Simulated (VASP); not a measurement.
## Sr2NiWO6: pressure against volume, fitted and tested on a withheld row

System: Sr2NiWO6, 2 Sr, 1 Ni, 1 W and 6 O in the cell, space group I4/m. From the study “A VASP study of Sr2NiWO6 (r2SCAN): structure first, properties next”.

Method: r2SCAN, spin-polarised from a ferromagnetic start; plane waves and PAW (Sr_sv, Ni, W, O) (VASP 6.6.1). Settings shared by all rows: PAW release PBE 64, 6×6×6 k-mesh, ENCUT 520 eV, ISMEAR 0, SIGMA 0.05 eV, starting moments -0.002 -0.002 1.685 0.064 0.046 0.046 0.046 0.046 0.045 0.045 μB. The run is spin-polarised, with a total moment of 2.00 μB a cell. Spin-orbit coupling is left out, and with elements this heavy it would split and shift bands near the edges, and it can change the kind of a small gap. Only the typed magnetic starts were tried, so the magnetic ground state may differ and with it the other results. Only ferromagnetic starts were used, while the crystal orders antiferromagnetically, so what depends on the order belongs to another state. No search among competing phases was made, and a listed structure need not be the one stable at ambient conditions. All values are for a static lattice at zero temperature.

Each row is one run; the cell is scaled evenly and the fractional positions agree within 0.0002.

The table, with one value held back:

| volume (Å³/atom) | pressure (GPa) |
| --- | --- |
| 11.508 | 13.79 |
| 11.752 | 8.67 |
| 11.997 | 4.08 |
| 12.242 | -0.04 |
| 12.487 | ? |
| 12.732 | -7.03 |
| 12.977 | -9.98 |

Choose a law, fit it, and give the withheld pressure (volume = 12.487 Å³/atom).

**Law.** The bulk modulus is B = −dP/d ln V, and it changes with volume, so the pressure is fitted as a parabola in u = ln(V/12.242). In symbols, P = c0 + c1 u + c2 u², with pressure in GPa.

**Fit.** Least squares on 6 rows gives c0 = -0.052431, c1 = -195.961 and c2 = 446.324.

| volume (Å³/atom) | u | computed | fit | computed − fit |
| --- | --- | --- | --- | --- |
| 11.508 | -0.06183 | 13.79 | 13.770 | 0.020 |
| 11.752 | -0.040849 | 8.67 | 8.697 | -0.027 |
| 11.997 | -0.020216 | 4.08 | 4.092 | -0.012 |
| 12.242 | 0 | -0.04 | -0.052 | 0.012 |
| 12.732 | 0.039246 | -7.03 | -7.056 | 0.026 |
| 12.977 | 0.058306 | -9.98 | -9.961 | -0.019 |

At V = 12.242, where u = 0, the slope gives B = −dP/d ln V = 196 GPa. The fit crosses zero pressure at u = -2.7e-4, V = 12.24 Å³/atom.

Shape and fractional positions are held, so this modulus can lie above that of a cell free to relax.

**Prediction.** At volume = 12.487 Å³/atom, u = 0.019815, so the law predicts -3.760 GPa. The computed value is -3.73 GPa, 0.030 above the prediction (0.8 % of it). The row lies between fitted rows, so this is an interpolation. The miss is 1.5 times the rms residual of the fit, 0.020.

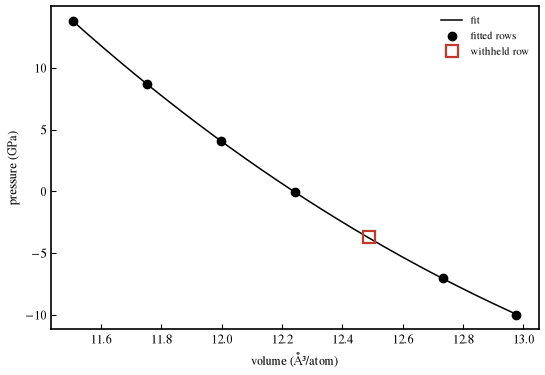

The rows, the fitted law and the withheld row.

Wall times in the study that this comes from, which may hold more runs than are used here (VASP, SCF, r2SCAN, spin-polarised, Sr2NiWO6, 10 atoms, k-mesh 6×6×6, cutoff 520 eV): 7 runs, 5 to 6.2 min each, on 8 MPI ranks of Intel Xeon Platinum 8259CL at 2.50GHz (Skylake/Cascade Lake), shared host.

[Hosts, paths, dates, database ids (printed as entryN), source tags and the programs' standing remarks are cut or masked in the printed files.]

[A measured line is paired with the nearest computed mode of its activity, which favours agreement.]

[In band tables of VASP the shares of atoms and orbitals are scaled to a sum of 1 inside the atoms' spheres.]
